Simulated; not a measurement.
**Electron–phonon scattering in Ta2CS2 (R-3m)**

The plan: relax Ta2CS2 (R-3m), check its phonons, and, if the lattice is stable, compute its Eliashberg function and ρ(T).

Program: an electronic-structure code. Level of theory: DFT PBEsol, scalar-relativistic, plane waves, PAW. Results are calculated unless marked as measured.

## Step 1: Starting point

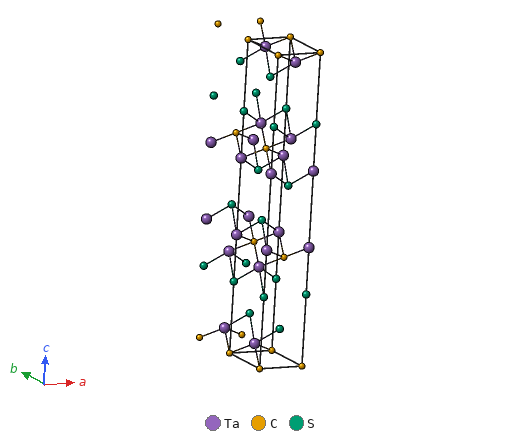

Start, viewed from a free direction; tantalum purple, carbon orange, sulfur teal. 1×2×1 cells are drawn. This picture shows the conventional cell, with its axes. Bonds to atoms that aren't drawn are left out. Some periodic images of atoms are drawn too.

## Step 2: Relaxation

The structure is brought to rest under this functional.

Contents of input.yaml:

```yaml
crystal:
  lattice:
    - [1.6439214116, 0.9491184695, 8.8648182463]
    - [-1.6439214116, 0.9491184695, 8.8648182463]
    - [0.0, -1.8982369391, 8.8648182463]
  atoms:
    - { symbol: Ta, position: [0.6221631, 0.6221631, 0.6221631] }
    - { symbol: Ta, position: [0.3778369, 0.3778369, 0.3778369] }
    - { symbol: C, position: [0.0, 0.0, 0.0] }
    - { symbol: S, position: [0.77142196, 0.77142196, 0.77142196] }
    - { symbol: S, position: [0.22857804, 0.22857804, 0.22857804] }
kpoints:
  mp_grid: { grid: [9, 9, 9] }
hamiltonian:
  xc: pbesol
scf:
  occupations: { method: gaussian, width: 0.1 }
output:
  forces: true
  stress: true
  eigenvalues: true
relax:
  adjacent_minimum: "off"
  f_tol: 0.005
  max_steps: 80
  cell: { stress_tol: 0.05 }
```

Command:

```sh
dft run input.yaml --threads 16 --pin off --max-ram 61440MiB --backend cuda --events-out ev --progress --plain --runs-dir out
```

Numbers of over 12 decimals in the logs are rounded to 6 here.

The log of the run:

```text
basis.fft_grid_basis auto: the FFT boxes are laid along the combinations [[1, 0, -1], [0, 1, -1], [0, 0, 1]] of the cell's own vectors, 3.288, 3.288 and 9.066 Å long. The dense box has 24×24×64 points. Along the cell's own vectors, as sized, it would have 64×64×64, 7.11 times as many. Of the 12 symmetry operations that the crystal satisfies within crystal.symmetry.tolerance (time reversal apart; of a slab, those that [...]
Engine: dft, aarch64-unknown-linux-gnu
Pseudopotentials: kind: paw
Pseudopotential: Ta, paw, valence charge 13, recommended cutoff 420 eV (normal), Ta.paw
Pseudopotential: C, paw, valence charge 4, recommended cutoff 420 eV (normal), C.paw
Pseudopotential: S, paw, valence charge 6, recommended cutoff 420 eV (normal), S.paw
Functional definition: PBEsol
  exchange = pbesol_x
  correlation = pbesol_c
[...]
Crystal: 5 atoms, lattice volume = 82.989 Å³
Basis set: ecut = 420 eV, 1631 PW (Γ), FFT grids on a1−a3, a2−a3, a3, exchange–correlation on 48×48×128 points (8 copies of the dense FFT grid, shifted against one another)
Bands: 26, of which v1, the nominal top of the filled ones, is band 21 counted from 1 (20 counted from 0)
Symmetry: 12 space group operations
Space group: R-3m (ITA 166), of the structure as read, at distance tolerance 4.4e-5 Å
k-points: 85 of 729
Non-local potential: Ta, projectors of the file, l = 0: 3, l = 1: 2, l = 2: 2, l = 3: 1
Non-local potential: C, projectors of the file, l = 0: 2, l = 1: 2, l = 2: 1
Non-local potential: S, projectors of the file, l = 0: 2, l = 1: 2, l = 2: 2
PAW form: soft (Blöchl's): semilocal exchange-correlation on the pseudo side does not see the compensation charge
PAW frozen core: Ta, regenerated for the run's functional, and the local potential with it (the file was generated under x = pbe(κ = 0.804, μ = 0.219515), c = pbe(β = 0.066725))
PAW frozen core: C, regenerated for the run's functional, and the local potential with it (the file was generated under x = pbe(κ = 0.804, μ = 0.219515), c = pbe(β = 0.066725))
PAW frozen core: S, regenerated for the run's functional, and the local potential with it (the file was generated under x = pbe(κ = 0.804, μ = 0.219515), c = pbe(β = 0.066725))
PAW one-centre angular grid: Ta, 590 points (default); XC on 64 Gauss nodes
PAW one-centre angular grid: C, 110 points (default); XC on 64 Gauss nodes
PAW one-centre angular grid: S, 110 points (default); XC on 64 Gauss nodes
Initial density: superposition of atomic densities (neutral atoms: chi_scale 0, normalization atom), corrected by the library's trained network
Initial wavefunctions: pseudopotential atomic-orbital guess
[...]
Functional: x = pbesol(κ = 0.804, μ = 0.123457), c = pbesol(β = 0.046)
SCF iter   1: F=—  HF=-21634.547138 eV  |F-HF|=—  |Δ(HF+E_count)|=         —  Δρ=9.24e-3  dr2=3.59e-1  ethr=1.77e-3  ⟨swp⟩=6.5  Hψ=10826  notcnv=0
preconditioner: auto → LDOS  [metal: Δε(μ)=0.058 eV  Ē_g=7.938 eV  σ=0.100 eV  W_gap=0.32  n_scr=24 (ndim 8)  ℏωp=20.8 eV  f_vac=0.036  D(μ)=1.61/eV (n_scr^D=4)  β→1.0]
SCF iter   2: F=—  HF=-21634.515358 eV  |F-HF|=—  |Δ(HF+E_count)|=   3.18e-2  Δρ=5.32e-3  dr2=6.48e-2  ethr=8.54e-4  ⟨swp⟩=3.0  Hψ=3821  notcnv=0
[...]
SCF iter   6: F=-21634.503650 eV  HF=-21634.503650 eV  |F-HF|=2.93e-9  |Δ(HF+E_count)|=   1.99e-8  Δρ=8.94e-6  dr2=3.77e-8  ethr=2.38e-10  ⟨swp⟩=6.2  Hψ=14141  notcnv=0
SCF 1 converged in 6 iterations: F = -21634.503650 eV  dr2 = 3.77e-8
  greatest PAW one-centre occupation: 1.000 electrons in one spin orbital (limit 2), on the Ta atom at site 1 (counted from 0), in its partial waves of l = 0
relax step   1: F+E_penalty+E_count = -21634.50365030 eV  Δ(F+E_penalty+E_count) = +0.000e0 eV  max|allowed force component| = 3.440e-1 eV/Å  Δτ_max = 0.0000 Å  P = -3.705 GPa  Ω = 82.989 Å³  (6 SCF iters, dr2 threshold 1.00e-7 eV, accepted)
[...]
SCF 2 converged in 6 iterations: F = -21634.499203 eV  dr2 = 1.44e-7
[...]
SCF 3 converged in 9 iterations: F = -21634.537234 eV  dr2 = 2.08e-12
[...]
SCF 4 converged in 5 iterations: F = -21634.538650 eV  dr2 = 7.19e-8
[...]
SCF 5 converged in 5 iterations: F = -21634.538851 eV  dr2 = 1.30e-8
[...]
SCF 6 converged in 4 iterations: F = -21634.539172 eV  dr2 = 4.19e-8
[...]
SCF 7 converged in 4 iterations: F = -21634.539183 eV  dr2 = 2.65e-9
[...]
SCF iter   5: F=-21634.537397 eV  HF=-21634.537397 eV  |F-HF|=2.91e-11  |Δ(HF+E_count)|=  1.56e-10  Δρ=1.30e-7  dr2=3.15e-11  ethr=1.00e-12  ⟨swp⟩=5.2  Hψ=13147  notcnv=0
SCF 8 converged in 5 iterations: F = -21634.537397 eV  dr2 = 3.15e-11
relax step   8: F+E_penalty+E_count = -21634.53739746 eV  Δ(F+E_penalty+E_count) = +1.785e-3 eV  max|allowed force component| = 1.158e-3 eV/Å  Δτ_max = 0.0000 Å  P = -0.031 GPa  Ω = 79.162 Å³  stress off target by 3.90e-2 GPa  SCF on the basis re-selected at this cell (its energy is not comparable with the rows above)  (5 SCF iters)
basis re-selected at this cell: Δ(F+E_penalty+E_count) = +1.785e-3 eV, ΔP = -0.031 GPa vs the last step (what re-selecting the basis moved, of the pressure what is left beyond the Pulay correction that the steps carried, after the strain that the cell walked since its last selection, with what the two solves' SCF thresholds leave and, on support functions, any second-order correction that the steps lacked; it is no measure of the basis error at this ecutwfc). The dense FFT grid was sized anew with the basis: this SCF ran on 24×24×60 points, the steps before it on 24×24×64, so part of this shift can come from that change (see relax.cell in the input reference). [rest of the remark cut]
SCF converged after 5 iterations
Free energy (F): -21634.537397 eV
Harris-Foulkes:  -21634.537397 eV  (|F-HF|=2.91e-11)
Internal energy: -21634.530936 eV  (E = F + TS)
E sigma→0 (E₀):  -21634.534167 eV
Entropy (-TS):   -0.006462 eV (-1.292 meV/atom)
Fermi energy:    12.855604 eV
--- Per-component energies (eV) ---
  E_band       = -304.515362
  E_kinetic    = 1037.414640
  E_local      = -3224.948756  (includes V_loc(G=0)·N_el)
  E_nonlocal   = 118.454025
  E_hartree    = 1328.774947
  E_xc         = -676.615072
  E_vxc        = -645.183947  (∫ρ·V_xc dr)
  E_paw        = -17808.994868  (= ΣΔE_a)
  E_vpaw       = -247.801734  (= ΣTr[D̂ρ^β])
  E_aug_tail   = 0.000284  (compensation charges beyond the density's cutoff)
  E_ewald      = -2409.188429
  E_core_change = 0.572292  (= ΣΔE_core)
  E_smearing   = -0.006462  (= −TS)
  E_closure    = -0.000000  (closes the sum)
  Σ components = -21634.537397   (vs F -21634.537397, Δ=0.00e0)
--- Forces (eV/Å), atoms counted from 1 ---
  atom   1  Ta    -0.00000000     0.00000000    -0.00115834
  atom   2  Ta     0.00000000    -0.00000000     0.00115834
  atom   3  C      0.00000000     0.00000000     0.00000000
  atom   4  S      0.00000000     0.00000000    -0.00026430
  atom   5  S      0.00000000    -0.00000000     0.00026430
  max |Σ_I F_I| component: 6.94e-18 eV/Å
--- Stress (GPa, compression-positive) ---
       -0.026942       0.000000       0.000000
        0.000000      -0.026942       0.000000
        0.000000       0.000000      -0.038979
  P = ⅓ Tr σ = -0.0310 GPa (-0.310 kbar)
--- Band table (eV; the first three rows and the last of 85) ---
  k-point 0: bands = [... 17 lower, 11.6969, 12.1643, 12.1643, 12.5906, 12.7503, 12.7503, 14.7562, 14.7562, ... 1 higher]
  k-point 1: bands = [... 17 lower, 11.0142, 11.5231, 11.7351, 12.1858, 13.2173, 13.3085, 14.7437, 15.0970, ... 1 higher]
  k-point 2: bands = [... 17 lower, 10.5607, 10.8906, 11.1864, 11.6038, 13.6573, 13.8557, 14.8132, 15.9472, ... 1 higher]
  k-point 84: bands = [... 17 lower, 10.7462, 11.0863, 11.5018, 12.3144, 13.2258, 13.7797, 14.7338, 15.0873, ... 1 higher]
--- Relaxed structure (7 steps of the walk, 6 accepted, 1 SCFs on fresh bases) ---
  F+E_penalty+E_count = -21634.53739746 eV   max|allowed force component| = 1.158e-3 eV/Å   (the final SCF, on the basis selected at the relaxed cell)
  cell:  # Å, volume = 79.1621 Å³
    - [1.625154, 0.938283, 8.652421]
    - [-1.625154, 0.938283, 8.652421]
    - [0, -1.876566, 8.652421]
  atoms:
    - { symbol: Ta, position: [0.621280, 0.621280, 0.621280] }
    - { symbol: Ta, position: [0.378720, 0.378720, 0.378720] }
    - { symbol: C, position: [2.0220917587414868e-19, 2.022091758741486e-19, 2.022091758688223e-19] }
    - { symbol: S, position: [0.774401, 0.774401, 0.774401] }
    - { symbol: S, position: [0.225599, 0.225599, 0.225599] }
```

The job ended after 7.6 s (1 × NVIDIA GB200 with 16 threads of Arm Neoverse V2, shared host; peak memory 1.1 GiB; 20 s of CPU time).

Relaxation path:

```csv
step,energy less that of the first step (eV),largest force component (eV/Å),pressure (GPa),volume (Å³)
1,0.0000,0.3440,-3.71,82.99
2,0.0044,0.1285,2.61,77.66
3,-0.0336,0.0930,0.06,80.15
4,-0.0350,0.0188,-0.04,79.50
5,-0.0352,0.0636,0.34,79.19
6,-0.0355,0.0081,0.03,79.17
7,-0.0355,0.0009,0.00,79.16
8*,-0.0337,0.0012,-0.03,79.16
```

Relaxation steps marked * repeat the geometry before them on a plane-wave basis chosen anew for their cell, so energy and pressure can jump there. Relaxation step 2 was tried and not accepted.

The run keeps the 12 symmetry operations that it works with, so distortions that break them were not tested.

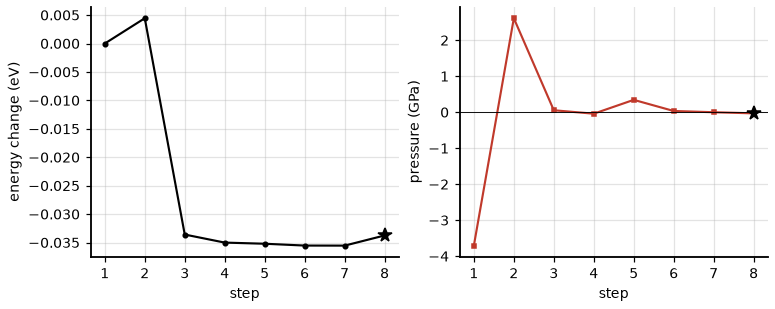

Energy and pressure along the relaxation. Stars mark steps on a basis chosen anew.

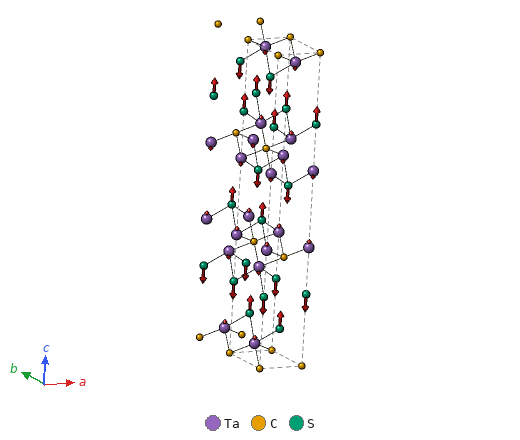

Displacements in the relaxation, exaggerated, measured against the changing cell; the longest in the cell stands for 0.08 Å. Bonds to atoms that aren't drawn are left out. 1×2×1 conventional cells are drawn. Some periodic images of atoms are drawn too.

```csv
"conventional cell, symmetrised",before,after,change
a (Å),3.288,3.250,-1.1 %
b (Å),3.288,3.250,-1.1 %
c (Å),26.594,25.957,-2.4 %
volume (Å³/atom),16.60,15.83,-4.6 %
```

The atoms that moved most (Å, as changes of fractional coordinates times the final cell):

```csv
atom,dx,dy,dz,length
S5,0.000,0.000,-0.077,0.077
S4,0.000,0.000,0.077,0.077
Ta1,0.000,0.000,-0.023,0.023
Ta2,0.000,0.000,0.023,0.023
```

Numbers from this step:

```yaml
pressure: -0.03095 GPa
volume_per_atom: 15.83 Å³/atom
metallic_on_mesh: yes
gap_on_the_k_mesh: 0 eV
```

The largest force is now 0.0012 eV/Å and the largest stress component 0.039 GPa.

## Step 3: Relaxing tightly for phonons

Phonons are second derivatives about the minimum, so the remaining forces must be small: the thresholds are tightened.

Contents of input.yaml:

```yaml
crystal:
  lattice:
    - [1.6251538137, 0.9382829918, 8.6524209196]
    - [-1.6251538137, 0.9382829918, 8.6524209196]
    - [0.0, -1.8765659836, 8.6524209196]
  atoms:
    - { symbol: Ta, position: [0.6212799796, 0.6212799796, 0.6212799796] }
    - { symbol: Ta, position: [0.3787200204, 0.3787200204, 0.3787200204] }
    - { symbol: C, position: [0.0, 0.0, 0.0] }
    - { symbol: S, position: [0.7744008283, 0.7744008283, 0.7744008283] }
    - { symbol: S, position: [0.2255991717, 0.2255991717, 0.2255991717] }
kpoints:
  mp_grid: { grid: [9, 9, 9] }
hamiltonian:
  xc: pbesol
scf:
  occupations: { method: methfessel_paxton, width: 0.2 }
output:
  forces: true
  stress: true
  eigenvalues: true
relax:
  adjacent_minimum: "off"
  f_tol: 0.001
  max_steps: 60
  cell: { stress_tol: 0.01 }
```

The log of the run:

```text
[the first part of the log is left out]
  E_core_change = 0.572292  (= ΣΔE_core)
  E_smearing   = -0.000074  (= −TS)
  E_closure    = -0.000000  (closes the sum)
  Σ components = -21634.534257   (vs F -21634.534257, Δ=0.00e0)
--- Forces (eV/Å), atoms counted from 1 ---
  atom   1  Ta     0.00000000     0.00000000    -0.00005660
  atom   2  Ta     0.00000000    -0.00000000     0.00005660
  atom   3  C      0.00000000     0.00000000    -0.00000000
  atom   4  S     -0.00000000    -0.00000000     0.00004807
[...]
--- Band table (eV; the first three rows and the last of 85) ---
[...]
--- Relaxed structure (6 steps of the walk, 4 accepted, 2 SCFs on fresh bases) ---
[...]
cell:  # Å, volume = 79.0702 Å³
    - [1.624956, 0.938169, 8.644486]
    - [-1.624956, 0.938169, 8.644486]
    - [0, -1.876337, 8.644486]
  atoms:
    - { symbol: Ta, position: [0.621238, 0.621238, 0.621238] }
    - { symbol: Ta, position: [0.378762, 0.378762, 0.378762] }
    - { symbol: C, position: [0, 0, 0] }
    - { symbol: S, position: [0.774508, 0.774508, 0.774508] }
    - { symbol: S, position: [0.225492, 0.225492, 0.225492] }
[key lines of the parts left out:]
P = ⅓ Tr σ = -0.0001 GPa (-0.001 kbar)
```

Elapsed: 7.2 s, on 1 × NVIDIA GB200 with 16 threads; peak memory 1.1 GiB.

Little changed from the start: no atom moved by 0.005 Å and no cell edge by 0.1 %.

Numbers from this step:

```yaml
pressure: -8.68e-5 GPa
volume_per_atom: 15.81 Å³/atom
```

The largest force is now 5.7e-5 eV/Å and the largest stress component 0.0012 GPa, small enough for phonons.

(Continued in part 2 of 3.)

[Logs are printed without paths, hosts, clocks, repeated set-up lines and the standing remarks that a program may print on its own settings, such as how far it seeks lower states.]

[Hosts, paths, dates, database ids (printed as entryN), source tags and the programs' standing remarks are cut or masked in the printed files.]
